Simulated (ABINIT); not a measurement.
A series of runs on AlN (P6_3/mmc).

It takes space group P6_3/mmc (No. 194, hexagonal). The conventional cell has a = 3.312 Å, b = 3.312 Å, c = 4.188 Å, α = 90.00°, β = 90.00°, γ = 120.00°. Nearest to Al lie 5 N at 1.91 to 2.09 Å. N has 5 Al at 1.91 to 2.09 Å nearest. Farther neighbours and most contacts between anions are not listed.

```xyz
4
Lattice="3.3121 0.0000 0.0000 -1.6561 2.8684 0.0000 0.0000 0.0000 4.1876" Properties=species:S:1:pos:R:3 pbc="T T T"
Al    0.0000    1.9123    3.1407
Al    1.6561    0.9561    1.0469
N     0.0000    1.9123    1.0469
N     1.6561    0.9561    3.1407
```

The cell and positions are those that the Materials Project relaxed with its own functionals (PBE, PBE+U or r2SCAN), kept fixed. This is not the form that AlN usually takes at ambient conditions.

G0W0 on LDA (3×3×4 mesh, Godby-Needs plasmon pole), bands and screening cutoff raised together. Program: ABINIT 10.8.3.

```csv
run,1000 / bands,G0W0 gap (eV)
"1018 bands, screening to 598.7 eV",0.9823,4.706
"703 bands, screening to 466.9 eV",1.422,4.695
"477 bands, screening to 359.2 eV",2.096,4.678
"312 bands, screening to 269.4 eV",3.205,4.654
"134 bands, screening to 149.7 eV",7.463,4.562
```

**Question.** Fit the values against 1000 / bands by a straight line and predict the withheld run, 208 bands, screening to 203.5 eV (1000 / bands = 4.808). How good is the prediction?

Least squares: the means are x = 3.034 and y = 4.659 eV; Σ(x − x̄)(y − ȳ) = -0.6027 and Σ(x − x̄)² = 27.33, so the slope is -0.02205.

G0W0: 4.726 −0.0221 x eV, with an r.m.s. residual of 0.001 eV. It predicts 4.620 eV; the run gave 4.620 eV, a miss of +0.000 eV, 0 % of the range of the series. The prediction is good.

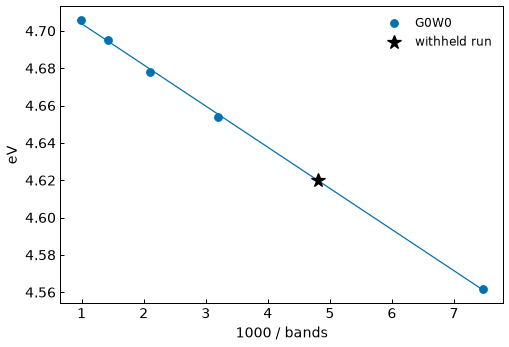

The fit and the withheld run.

The intercept estimates the gap at the basis limit on this mesh.

Limits: not at the basis limit; coarse k mesh.

Wall times in the study that this comes from, which may hold more runs than are used here (ABINIT, LDA, AlN, 4 atoms, cutoff 36 Ha), all on 4 MPI ranks of Arm Neoverse V2, shared host:

| run | k-mesh | bands | screening cutoff | frequencies | wall time |
| --- | --- | --- | --- | --- | --- |
| SCF | 6×6×6 | – | – | – | 8.1 s |
| states at fixed density | 3×3×4 | 1026 | – | – | 49 s |
| screening | 3×3×4 | 134 | 5.5 Ha | plasmon pole | 14 s |
| G0W0 self-energy | 3×3×4 | 134 | 5.5 Ha | plasmon pole | 5.8 s |
| screening | 3×3×4 | 208 | 7.5 Ha | plasmon pole | 22 s |
| G0W0 self-energy | 3×3×4 | 208 | 7.5 Ha | plasmon pole | 14 s |
| screening | 3×3×4 | 312 | 9.9 Ha | plasmon pole | 57 s |
| G0W0 self-energy | 3×3×4 | 312 | 9.9 Ha | plasmon pole | 52 s |
| screening | 3×3×4 | 477 | 13.2 Ha | plasmon pole | 2.3 min |
| G0W0 self-energy | 3×3×4 | 477 | 13.2 Ha | plasmon pole | 2.8 min |
| screening | 3×3×4 | 703 | 17.2 Ha | plasmon pole | 6.3 min |
| G0W0 self-energy | 3×3×4 | 703 | 17.2 Ha | plasmon pole | 9.1 min |
| screening | 3×3×4 | 1018 | 22 Ha | plasmon pole | 19 min |
| G0W0 self-energy | 3×3×4 | 1018 | 22 Ha | plasmon pole | 28 min |

Each time is that of one step. Some steps read the files of earlier runs, which need not all be listed here.

[Paths, hosts, dates, memory and timing lines, banners, echoed tables and standing remarks are left out of the program output.]

[Logs are printed without paths, hosts, clocks, repeated set-up lines and the standing remarks that a program may print on its own settings, such as how far it seeks lower states.]

[Runs of the session that timed out or met a known fault of the program may be left out.]

[Hosts, paths, dates, database ids (printed as entryN), source tags and the programs' standing remarks are cut or masked in the printed files.]

[G0W0 gaps are taken among the corrected bands and points alone; a level outside them can change the order at an edge.]

[Where the unnamed code stands beside ABINIT at settings called matched, ABINIT's density can come from a denser mesh and the files from another edition; pairs whose starting gaps differed by over 0.03 eV were left out, so agreement reads better than it is.]
